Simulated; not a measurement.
**B2O: a line through an energy map**

How does the energy of B2O (P-3m1, No. 164; 6 atoms in the cell) vary with volume per atom at fixed shape, at shift of B3 along [0 0 1] = −0.038 Å?

Computed with an electronic-structure code (DFT PBE+D3(BJ), scalar-relativistic, plane waves, PAW, unless a step's input says otherwise).

73 further runs of the same task are left out: 1 that didn't finish, 72 set aside as unsound or not needed.

## (1) The structure to begin with

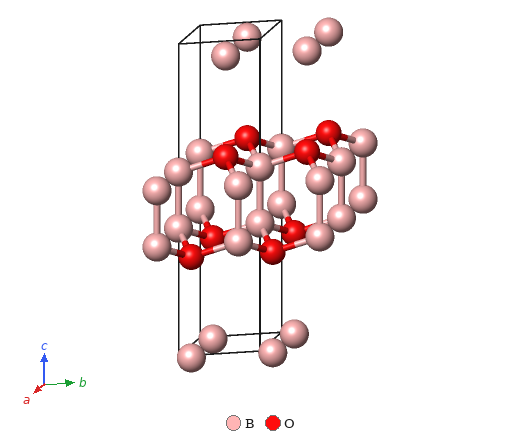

The starting structure, seen slightly off an axis (boron pink, oxygen red). 2×2×1 cells are drawn. Atoms on the faces are drawn again on the opposite ones.

Structure file:

```xyz
6
Lattice="2.5456 0.0000 0.0000 -1.2728 2.2045 0.0000 0.0000 0.0000 9.6777" Properties=species:S:1:pos:R:3 pbc="T T T"
B     0.0000    0.0000    3.9669
B     0.0000    0.0000    5.7108
B     1.2728    0.7348    0.2840
B     0.0000    1.4697    9.3937
O     1.2728    0.7348    3.4121
O     0.0000    1.4697    6.2655
```

This cell was relaxed beforehand with the same method: volume 9.05 Å³/atom, gap on the mesh none (metal).

## (2) The scan

Atoms count from 1 in the order of the input.

The energy is mapped over a free internal coordinate and the cell.

The axes are (1) shift of B3 along [0 0 1], its symmetry partners moved as symmetry demands (measured in the relaxed cell): 11 values from −0.189 Å; (2) volume per atom at fixed shape: 11 values from 7.784 to 10.319 Å³.

Nothing else is relaxed (all other coordinates fixed). Energies count from the relaxed crystal. Points are written as (first, second).

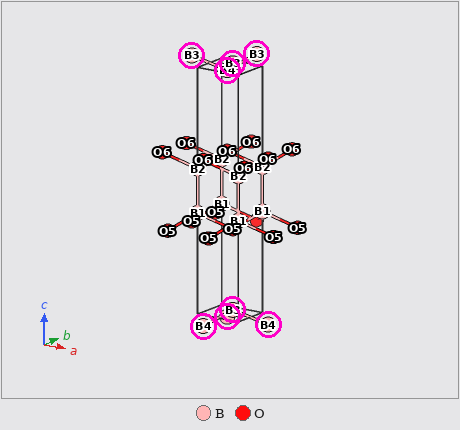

The geometry at (−0.038 Å, 7.784 Å³). Rings mark the moved atoms.

## (3) Grid point (−0.038 Å, 7.784 Å³)

Contents of input.yaml:

```yaml
crystal:
  lattice:
    - [2.4207310644, 0.0, 0.0]
    - [-1.2103655322, 2.0964145975, 0.0]
    - [0.0, 0.0, 9.2030198593]
  atoms:
    - { symbol: B, position: [0.0, 0.0, 0.4099026039] }
    - { symbol: B, position: [0.0, 0.0, 0.5900973961] }
    - { symbol: B, position: [0.6666666667, 0.3333333333, 0.025440389] }
    - { symbol: B, position: [0.3333333333, 0.6666666667, 0.974559611] }
    - { symbol: O, position: [0.6666666667, 0.3333333333, 0.3525784977] }
    - { symbol: O, position: [0.3333333333, 0.6666666667, 0.6474215023] }
basis:
  ecutwfc: 520.0
kpoints:
  mp_grid: { grid: [18, 18, 4] }
hamiltonian:
  xc: pbe
  dispersion: d3bj
scf:
  occupations: { method: gaussian, width: 0.15 }
output:
  forces: true
  stress: true
  eigenvalues: true
```

The run is started by

```
$ dft run input.yaml --threads 2 --pin off --max-ram 4096MiB --backend cpu --events-out ev --progress --plain --runs-dir out
```

What it wrote, shortened:

```text
Warning: RAYON_NUM_THREADS=2 ignored (pool sized by the plan → 2); use --threads N
[...]
Pseudopotentials: kind: paw
Pseudopotential: B, paw, valence charge 3, recommended cutoff 420 eV (normal), B.paw
Pseudopotential: O, paw, valence charge 6, recommended cutoff 420 eV (normal), O.paw
Functional definition: PBE
[...]
Crystal: 6 atoms, lattice volume = 46.704 Å³
Basis set: ecut = 520 eV, 1265 PW (Γ), exchange–correlation on 40×40×144 points (8 copies of the dense FFT grid, shifted against one another)
Bands: 18, of which v1, the nominal top of the filled ones, is band 12 counted from 1 (11 counted from 0)
Symmetry: 12 space group operations
Space group: P-3m1 (ITA 164), of the structure as read, at distance tolerance 3.6e-5 Å
k-points: 138 of 1296
[...]
SCF iter   1: F=—  HF=-1756.341647 eV  |F-HF|=—  |Δ(HF+E_count)|=         —  Δρ=1.64e-2  dr2=2.06e-1  ethr=1.77e-3  ⟨swp⟩=5.7  Hψ=13531  notcnv=0
[...]
SCF iter   8: F=-1756.263583 eV  HF=-1756.263583 eV  |F-HF|=1.48e-9  |Δ(HF+E_count)|=   4.63e-8  Δρ=1.87e-6  dr2=1.04e-9  ethr=1.40e-10  ⟨swp⟩=2.7  Hψ=8862  notcnv=0
[...]
SCF converged after 8 iterations
Free energy (F): -1756.263583 eV
[...]
E sigma→0 (E₀):  -1756.255947 eV
Entropy (-TS):   -0.015271 eV (-2.545 meV/atom)
Fermi energy:    8.624329 eV
[...]
--- Forces (eV/Å), atoms counted from 1 ---
  atom   1  B      0.00000000    -0.00000000    -0.34785714
  atom   2  B      0.00000000     0.00000000     0.34785714
  atom   3  B      0.00000000     0.00000000     2.72111261
  atom   4  B     -0.00000000    -0.00000000    -2.72111261
  atom   5  O     -0.00000000    -0.00000000    -1.60203536
  atom   6  O      0.00000000     0.00000000     1.60203536
[...]
--- Stress (GPa, compression-positive) ---
       47.930970      -0.000000       0.000000
        0.000000      47.930970       0.000000
        0.000000       0.000000      22.311166
  P = ⅓ Tr σ = 39.3910 GPa (393.910 kbar)
--- Band table (eV; the first three rows and the last of 138) ---
  k-point 0: bands = ["-17.1323", "-16.4225", "-5.1355", "-3.6433", "0.8322", "2.5092", "2.5092", "2.6193", "2.6193", "3.5687", "6.5877", "12.6512", "12.6512", "12.9072", "14.9790", "15.5495", "15.5495", "15.7929"]
[...]
```

It took 4.8 s on 2 threads of Arm Neoverse V1, shared host; peak memory 0.4 GiB.

Energy on the map's scale: 154 meV/atom.

## (4) The run at (−0.038 Å, 8.038 Å³)

Changes to input.yaml since step 3:

```diff
@@ -2,5 +2,5 @@
   lattice:
-    - [2.4207310644, 0.0, 0.0]
-    - [-1.2103655322, 2.0964145975, 0.0]
-    - [0.0, 0.0, 9.2030198593]
+    - [2.4467800732, 0.0, 0.0]
+    - [-1.2233900366, 2.1189737009, 0.0]
+    - [0.0, 0.0, 9.302051738]
   atoms:
```

The run is started by

```
$ dft run input.yaml --threads 2 --pin off --max-ram 4096MiB --backend cpu --events-out ev --progress --plain --runs-dir out
```

What it wrote, shortened:

```text
[...]
SCF converged after 8 iterations
Free energy (F): -1756.592027 eV
[...]
E sigma→0 (E₀):  -1756.584145 eV
Entropy (-TS):   -0.015763 eV (-2.627 meV/atom)
Fermi energy:    8.205070 eV
[...]
--- Forces (eV/Å), atoms counted from 1 ---
  atom   1  B      0.00000000     0.00000000    -0.27315773
  atom   2  B      0.00000000    -0.00000000     0.27315773
  atom   3  B     -0.00000000    -0.00000000     2.18424446
  atom   4  B      0.00000000     0.00000000    -2.18424446
  atom   5  O     -0.00000000     0.00000000    -1.21431433
  atom   6  O      0.00000000    -0.00000000     1.21431433
[...]
--- Stress (GPa, compression-positive) ---
       36.493048      -0.000000       0.000000
        0.000000      36.493048      -0.000000
        0.000000      -0.000000      16.729749
  P = ⅓ Tr σ = 29.9053 GPa (299.053 kbar)
--- Band table (eV; the first three rows and the last of 138) ---
  k-point 0: bands = ["-17.1930", "-16.5241", "-5.3265", "-3.7791", "0.6338", "2.1891", "2.1891", "2.2966", "2.2966", "3.3217", "6.1881", "12.1316", "12.1316", "12.4588", "14.1441", "14.9771", "14.9771", "14.9861"]
[...]
```

Wall time 5.2 s (2 threads of Arm Neoverse V1, shared host); peak memory 0.4 GiB.

That is 99 meV/atom from the zero.

## (5) The run at (−0.038 Å, 8.291 Å³)

Changes to input.yaml since step 4:

```diff
@@ -2,5 +2,5 @@
   lattice:
-    - [2.4467800732, 0.0, 0.0]
-    - [-1.2233900366, 2.1189737009, 0.0]
-    - [0.0, 0.0, 9.302051738]
+    - [2.4721865502, 0.0, 0.0]
+    - [-1.2360932751, 2.1409763554, 0.0]
+    - [0.0, 0.0, 9.3986408699]
   atoms:
```

The run is started by

```
$ dft run input.yaml --threads 2 --pin off --max-ram 4096MiB --backend cpu --events-out ev --progress --plain --runs-dir out
```

What it wrote, shortened:

```text
[...]
SCF converged after 8 iterations
Free energy (F): -1756.835719 eV
[...]
E sigma→0 (E₀):  -1756.827733 eV
Entropy (-TS):   -0.015972 eV (-2.662 meV/atom)
Fermi energy:    7.811650 eV
[...]
--- Forces (eV/Å), atoms counted from 1 ---
  atom   1  B     -0.00000000     0.00000000    -0.20022973
  atom   2  B      0.00000000    -0.00000000     0.20022973
  atom   3  B      0.00000000    -0.00000000     1.69287017
  atom   4  B     -0.00000000     0.00000000    -1.69287017
  atom   5  O     -0.00000000     0.00000000    -0.86609063
  atom   6  O      0.00000000    -0.00000000     0.86609063
[...]
--- Stress (GPa, compression-positive) ---
       26.655937       0.000000       0.000000
        0.000000      26.655937      -0.000000
        0.000000       0.000000      11.866074
  P = ⅓ Tr σ = 21.7260 GPa (217.260 kbar)
--- Band table (eV; the first three rows and the last of 138) ---
  k-point 0: bands = ["-17.2499", "-16.6187", "-5.5031", "-3.9076", "0.4462", "1.8900", "1.8900", "1.9949", "1.9949", "3.0906", "5.8104", "11.6443", "11.6443", "12.0337", "13.3567", "14.2356", "14.4359", "14.4359"]
[...]
```

Wall time 5.2 s (2 threads of Arm Neoverse V1, shared host); peak memory 0.41 GiB.

That is 58 meV/atom from the zero.

## (6) Point (−0.038 Å, 8.545 Å³)

Changes to input.yaml since step 5:

```diff
@@ -2,5 +2,5 @@
   lattice:
-    - [2.4721865502, 0.0, 0.0]
-    - [-1.2360932751, 2.1409763554, 0.0]
-    - [0.0, 0.0, 9.3986408699]
+    - [2.4971787081, 0.0, 0.0]
+    - [-1.248589354, 2.162620199, 0.0]
+    - [0.0, 0.0, 9.4936548633]
   atoms:
```

The run is started by

```
$ dft run input.yaml --threads 2 --pin off --max-ram 4096MiB --backend cpu --events-out ev --progress --plain --runs-dir out
```

What it wrote, shortened:

```text
[...]
SCF converged after 8 iterations
Free energy (F): -1757.007553 eV
[...]
E sigma→0 (E₀):  -1756.999585 eV
Entropy (-TS):   -0.015936 eV (-2.656 meV/atom)
Fermi energy:    7.439339 eV
[...]
--- Forces (eV/Å), atoms counted from 1 ---
  atom   1  B      0.00000000     0.00000000    -0.12904186
  atom   2  B     -0.00000000    -0.00000000     0.12904186
  atom   3  B     -0.00000000    -0.00000000     1.23898679
  atom   4  B      0.00000000     0.00000000    -1.23898679
  atom   5  O      0.00000000     0.00000000    -0.55048427
  atom   6  O     -0.00000000    -0.00000000     0.55048427
[...]
--- Stress (GPa, compression-positive) ---
       18.055432       0.000000      -0.000000
        0.000000      18.055432      -0.000000
       -0.000000      -0.000000       7.586206
  P = ⅓ Tr σ = 14.5657 GPa (145.657 kbar)
--- Band table (eV; the first three rows and the last of 138) ---
  k-point 0: bands = ["-17.3038", "-16.7079", "-5.6680", "-4.0307", "0.2669", "1.6076", "1.6076", "1.7102", "1.7102", "2.8723", "5.4502", "11.1828", "11.1828", "11.6247", "12.6073", "13.5330", "13.9192", "13.9192"]
[...]
```

Run time: 5.9 s. Hardware: 2 threads of Arm Neoverse V1, shared host; peak memory 0.41 GiB.

Energy on the map's scale: 30 meV/atom.

## (7) Variant: n_extra_bands 8

Changes to input.yaml since step 6:

```diff
@@ -21,5 +21,6 @@
   occupations: { method: gaussian, width: 0.15 }
+  n_extra_bands: 8
 output:
   forces: true
+  eigenvalues: true
   stress: true
-  eigenvalues: true
```

The run is started by

```
$ dft run input.yaml --threads 2 --pin off --max-ram 4096MiB --backend cpu --events-out ev --progress --plain --runs-dir out
```

What it wrote, shortened:

```text
Warning: RAYON_NUM_THREADS=2 ignored (pool sized by the plan → 2); use --threads N
scf.n_extra_bands = 8 over 12 filled bands (N_el = 24.0): the run solves 20 bands
[...]
Pseudopotentials: kind: paw
Pseudopotential: B, paw, valence charge 3, recommended cutoff 420 eV (normal), B.paw
Pseudopotential: O, paw, valence charge 6, recommended cutoff 420 eV (normal), O.paw
Functional definition: PBE
[...]
Crystal: 6 atoms, lattice volume = 51.270 Å³
Basis set: ecut = 520 eV, 1379 PW (Γ), exchange–correlation on 40×40×144 points (8 copies of the dense FFT grid, shifted against one another)
Bands: 20, of which v1, the nominal top of the filled ones, is band 12 counted from 1 (11 counted from 0)
Symmetry: 12 space group operations
Space group: P-3m1 (ITA 164), of the structure as read, at distance tolerance 3.7e-5 Å
k-points: 138 of 1296
[...]
SCF converged after 8 iterations
Free energy (F): -1757.007553 eV
[...]
E sigma→0 (E₀):  -1756.999585 eV
Entropy (-TS):   -0.015936 eV (-2.656 meV/atom)
Fermi energy:    7.439337 eV
[...]
--- Forces (eV/Å), atoms counted from 1 ---
  atom   1  B      0.00000000     0.00000000    -0.12904070
  atom   2  B     -0.00000000    -0.00000000     0.12904070
  atom   3  B     -0.00000000    -0.00000000     1.23898613
  atom   4  B      0.00000000     0.00000000    -1.23898613
  atom   5  O      0.00000000     0.00000000    -0.55048482
  atom   6  O     -0.00000000    -0.00000000     0.55048482
[...]
--- Stress (GPa, compression-positive) ---
       18.055436       0.000000      -0.000000
        0.000000      18.055436      -0.000000
       -0.000000      -0.000000       7.586203
  P = ⅓ Tr σ = 14.5657 GPa (145.657 kbar)
--- Band table (eV; the first three rows and the last of 138) ---
  k-point 0: bands = ["-17.3038", "-16.7079", "-5.6680", "-4.0307", "0.2669", "1.6076", "1.6076", "1.7102", "1.7102", "2.8723", "5.4503", "11.1828", "11.1828", "11.6247", "12.6073", "13.5330", "13.9192", "13.9192", "16.4065", "16.4065"]
[...]
```

Wall time 6.4 s (2 threads of Arm Neoverse V1, shared host); peak memory 0.42 GiB.

```
    run     ending  energy change  pressure (GPa)  gap (eV)  force (eV/Å)  cycles   time
 step 6  converged              0            14.6      0.00          1.24       8  5.9 s
variant  converged   0.0 meV/atom            14.6      0.00          1.24       8  6.4 s
```

Energy and cycle count are those of the reference, so the change (band count) left the result and the number of cycles as they were.

## (8) Point (−0.038 Å, 8.798 Å³)

Changes to input.yaml since step 6:

```diff
@@ -2,5 +2,5 @@
   lattice:
-    - [2.4971787081, 0.0, 0.0]
-    - [-1.248589354, 2.162620199, 0.0]
-    - [0.0, 0.0, 9.4936548633]
+    - [2.5215848518, 0.0, 0.0]
+    - [-1.2607924259, 2.1837565395, 0.0]
+    - [0.0, 0.0, 9.5864409761]
   atoms:
```

The run is started by

```
$ dft run input.yaml --threads 2 --pin off --max-ram 4096MiB --backend cpu --events-out ev --progress --plain --runs-dir out
```

What it wrote, shortened:

```text
Warning: RAYON_NUM_THREADS=2 ignored (pool sized by the plan → 2); use --threads N
[...]
Pseudopotentials: kind: paw
Pseudopotential: B, paw, valence charge 3, recommended cutoff 420 eV (normal), B.paw
Pseudopotential: O, paw, valence charge 6, recommended cutoff 420 eV (normal), O.paw
Functional definition: PBE
[...]
Crystal: 6 atoms, lattice volume = 52.788 Å³
Basis set: ecut = 520 eV, 1463 PW (Γ), exchange–correlation on 40×40×144 points (8 copies of the dense FFT grid, shifted against one another)
Bands: 18, of which v1, the nominal top of the filled ones, is band 12 counted from 1 (11 counted from 0)
Symmetry: 12 space group operations
Space group: P-3m1 (ITA 164), of the structure as read, at distance tolerance 3.8e-5 Å
k-points: 138 of 1296
[...]
SCF iter   1: F=—  HF=-1757.144873 eV  |F-HF|=—  |Δ(HF+E_count)|=         —  Δρ=1.07e-2  dr2=8.37e-2  ethr=1.77e-3  ⟨swp⟩=6.0  Hψ=13110  notcnv=0
[...]
SCF converged after 8 iterations
Free energy (F): -1757.115346 eV
[...]
E sigma→0 (E₀):  -1757.107495 eV
Entropy (-TS):   -0.015704 eV (-2.617 meV/atom)
Fermi energy:    7.089609 eV
[...]
--- Forces (eV/Å), atoms counted from 1 ---
  atom   1  B      0.00000000     0.00000000    -0.06060107
  atom   2  B     -0.00000000    -0.00000000     0.06060107
  atom   3  B      0.00000000    -0.00000000     0.82267917
  atom   4  B     -0.00000000     0.00000000    -0.82267917
  atom   5  O     -0.00000000     0.00000000    -0.26641994
  atom   6  O      0.00000000    -0.00000000     0.26641994
[...]
--- Stress (GPa, compression-positive) ---
       10.567274      -0.000000      -0.000000
       -0.000000      10.567274       0.000000
       -0.000000      -0.000000       3.845941
  P = ⅓ Tr σ = 8.3268 GPa (83.268 kbar)
--- Band table (eV; the first three rows and the last of 138) ---
  k-point 0: bands = ["-17.3546", "-16.7914", "-5.8211", "-4.1480", "0.0966", "1.3428", "1.3428", "1.4432", "1.4432", "2.6673", "5.1089", "10.7483", "10.7483", "11.2309", "11.8992", "12.8822", "13.4291", "13.4291"]
[...]
```

Wall time 5.8 s (2 threads of Arm Neoverse V1, shared host); peak memory 0.41 GiB.

Energy on the map's scale: 12 meV/atom.

## (9) Grid point (−0.038 Å, 9.052 Å³)

Changes to input.yaml since step 8:

```diff
@@ -2,5 +2,5 @@
   lattice:
-    - [2.5215848518, 0.0, 0.0]
-    - [-1.2607924259, 2.1837565395, 0.0]
-    - [0.0, 0.0, 9.5864409761]
+    - [2.5455823096, 0.0, 0.0]
+    - [-1.2727911548, 2.2045389476, 0.0]
+    - [0.0, 0.0, 9.6776733662]
   atoms:
```

The run is started by

```
$ dft run input.yaml --threads 2 --pin off --max-ram 4096MiB --backend cpu --events-out ev --progress --plain --runs-dir out
```

What it wrote, shortened:

```text
Warning: RAYON_NUM_THREADS=2 ignored (pool sized by the plan → 2); use --threads N
[...]
Pseudopotentials: kind: paw
Pseudopotential: B, paw, valence charge 3, recommended cutoff 420 eV (normal), B.paw
Pseudopotential: O, paw, valence charge 6, recommended cutoff 420 eV (normal), O.paw
Functional definition: PBE
[...]
Crystal: 6 atoms, lattice volume = 54.310 Å³
Basis set: ecut = 520 eV, 1463 PW (Γ), exchange–correlation on 40×40×144 points (8 copies of the dense FFT grid, shifted against one another)
Bands: 18, of which v1, the nominal top of the filled ones, is band 12 counted from 1 (11 counted from 0)
Symmetry: 12 space group operations
Space group: P-3m1 (ITA 164), of the structure as read, at distance tolerance 3.8e-5 Å
k-points: 138 of 1296
[...]
SCF iter   1: F=—  HF=-1757.190381 eV  |F-HF|=—  |Δ(HF+E_count)|=         —  Δρ=9.56e-3  dr2=6.61e-2  ethr=1.77e-3  ⟨swp⟩=6.0  Hψ=12894  notcnv=0
[...]
SCF converged after 7 iterations
Free energy (F): -1757.167838 eV
[...]
E sigma→0 (E₀):  -1757.160171 eV
Entropy (-TS):   -0.015333 eV (-2.556 meV/atom)
Fermi energy:    6.759071 eV
[...]
--- Forces (eV/Å), atoms counted from 1 ---
  atom   1  B     -0.00000000     0.00000000     0.00504956
  atom   2  B     -0.00000000    -0.00000000    -0.00504956
  atom   3  B      0.00000000    -0.00000000     0.43823361
  atom   4  B     -0.00000000     0.00000000    -0.43823361
  atom   5  O      0.00000000     0.00000000    -0.00906646
  atom   6  O      0.00000000    -0.00000000     0.00906646
[...]
--- Stress (GPa, compression-positive) ---
        3.996354       0.000000       0.000000
        0.000000       3.996354       0.000000
        0.000000       0.000000       0.557088
  P = ⅓ Tr σ = 2.8499 GPa (28.499 kbar)
--- Band table (eV; the first three rows and the last of 138) ---
  k-point 0: bands = ["-17.4031", "-16.8705", "-5.9643", "-4.2607", "-0.0665", "1.0923", "1.0923", "1.1906", "1.1906", "2.4733", "4.7828", "10.3360", "10.3360", "10.8451", "11.2253", "12.2791", "12.9607", "12.9607"]
[...]
```

Wall time 5.1 s (2 threads of Arm Neoverse V1, shared host); peak memory 0.42 GiB.

On the map this point reads 2.9 meV/atom.

## (10) The run at (−0.038 Å, 9.305 Å³)

Changes to input.yaml since step 9:

```diff
@@ -2,5 +2,5 @@
   lattice:
-    - [2.5455823096, 0.0, 0.0]
-    - [-1.2727911548, 2.2045389476, 0.0]
-    - [0.0, 0.0, 9.6776733662]
+    - [2.5691200202, 0.0, 0.0]
+    - [-1.2845600101, 2.2249232029, 0.0]
+    - [0.0, 0.0, 9.7671579112]
   atoms:
```

The run is started by

```
$ dft run input.yaml --threads 2 --pin off --max-ram 4096MiB --backend cpu --events-out ev --progress --plain --runs-dir out
```

What it wrote, shortened:

```text
Warning: RAYON_NUM_THREADS=2 ignored (pool sized by the plan → 2); use --threads N
[...]
Pseudopotentials: kind: paw
Pseudopotential: B, paw, valence charge 3, recommended cutoff 420 eV (normal), B.paw
Pseudopotential: O, paw, valence charge 6, recommended cutoff 420 eV (normal), O.paw
Functional definition: PBE
[...]
Crystal: 6 atoms, lattice volume = 55.830 Å³
Basis set: ecut = 520 eV, 1477 PW (Γ), exchange–correlation on 40×40×150 points (8 copies of the dense FFT grid, shifted against one another)
Bands: 18, of which v1, the nominal top of the filled ones, is band 12 counted from 1 (11 counted from 0)
Symmetry: 12 space group operations
Space group: P-3m1 (ITA 164), of the structure as read, at distance tolerance 3.8e-5 Å
k-points: 138 of 1296
[...]
SCF iter   1: F=—  HF=-1757.188958 eV  |F-HF|=—  |Δ(HF+E_count)|=         —  Δρ=8.61e-3  dr2=5.29e-2  ethr=1.77e-3  ⟨swp⟩=6.0  Hψ=12783  notcnv=0
[...]
SCF converged after 7 iterations
Free energy (F): -1757.171642 eV
[...]
E sigma→0 (E₀):  -1757.164194 eV
Entropy (-TS):   -0.014895 eV (-2.483 meV/atom)
Fermi energy:    6.447127 eV
[...]
--- Forces (eV/Å), atoms counted from 1 ---
  atom   1  B     -0.00000000    -0.00000000     0.06693015
  atom   2  B      0.00000000     0.00000000    -0.06693015
  atom   3  B     -0.00000000     0.00000000     0.08400164
  atom   4  B      0.00000000    -0.00000000    -0.08400164
  atom   5  O      0.00000000    -0.00000000     0.22296232
  atom   6  O     -0.00000000     0.00000000    -0.22296232
[...]
--- Stress (GPa, compression-positive) ---
       -1.749809       0.000000      -0.000000
       -0.000000      -1.749809       0.000000
        0.000000       0.000000      -2.319743
  P = ⅓ Tr σ = -1.9398 GPa (-19.398 kbar)
--- Band table (eV; the first three rows and the last of 138) ---
  k-point 0: bands = ["-17.4491", "-16.9451", "-6.0985", "-4.3690", "-0.2224", "0.8560", "0.8560", "0.9523", "0.9523", "2.2897", "4.4721", "9.9448", "9.9448", "10.4627", "10.5854", "11.7264", "12.5140", "12.5140"]
[...]
```

It took 5.2 s on 2 threads of Arm Neoverse V1, shared host; peak memory 0.42 GiB.

That is 2.2 meV/atom from the zero.

## (11) The run at (−0.038 Å, 9.558 Å³)

Changes to input.yaml since step 10:

```diff
@@ -2,5 +2,5 @@
   lattice:
-    - [2.5691200202, 0.0, 0.0]
-    - [-1.2845600101, 2.2249232029, 0.0]
-    - [0.0, 0.0, 9.7671579112]
+    - [2.592196638, 0.0, 0.0]
+    - [-1.296098319, 2.2449081401, 0.0]
+    - [0.0, 0.0, 9.8548894957]
   atoms:
```

The run is started by

```
$ dft run input.yaml --threads 2 --pin off --max-ram 4096MiB --backend cpu --events-out ev --progress --plain --runs-dir out
```

What it wrote, shortened:

```text
[...]
SCF converged after 7 iterations
Free energy (F): -1757.133061 eV
[...]
E sigma→0 (E₀):  -1757.125825 eV
Entropy (-TS):   -0.014473 eV (-2.412 meV/atom)
Fermi energy:    6.152969 eV
[...]
--- Forces (eV/Å), atoms counted from 1 ---
  atom   1  B      0.00000000     0.00000000     0.12350660
  atom   2  B      0.00000000    -0.00000000    -0.12350660
  atom   3  B      0.00000000     0.00000000    -0.24207273
  atom   4  B     -0.00000000     0.00000000     0.24207273
  atom   5  O      0.00000000     0.00000000     0.43075150
  atom   6  O     -0.00000000    -0.00000000    -0.43075150
[...]
--- Stress (GPa, compression-positive) ---
       -6.750939       0.000000      -0.000000
       -0.000000      -6.750939       0.000000
       -0.000000      -0.000000      -4.813667
  P = ⅓ Tr σ = -6.1052 GPa (-61.052 kbar)
--- Band table (eV; the first three rows and the last of 138) ---
  k-point 0: bands = ["-17.4929", "-17.0156", "-6.2244", "-4.4729", "-0.3716", "0.6328", "0.6328", "0.7273", "0.7273", "2.1157", "4.1758", "9.5734", "9.5734", "9.9778", "10.0787", "11.2260", "12.0879", "12.0879"]
[...]
```

Wall time 5.5 s (2 threads of Arm Neoverse V1, shared host); peak memory 0.43 GiB.

Energy on the map's scale: 9 meV/atom.

(Continued in part 2 of 2.)
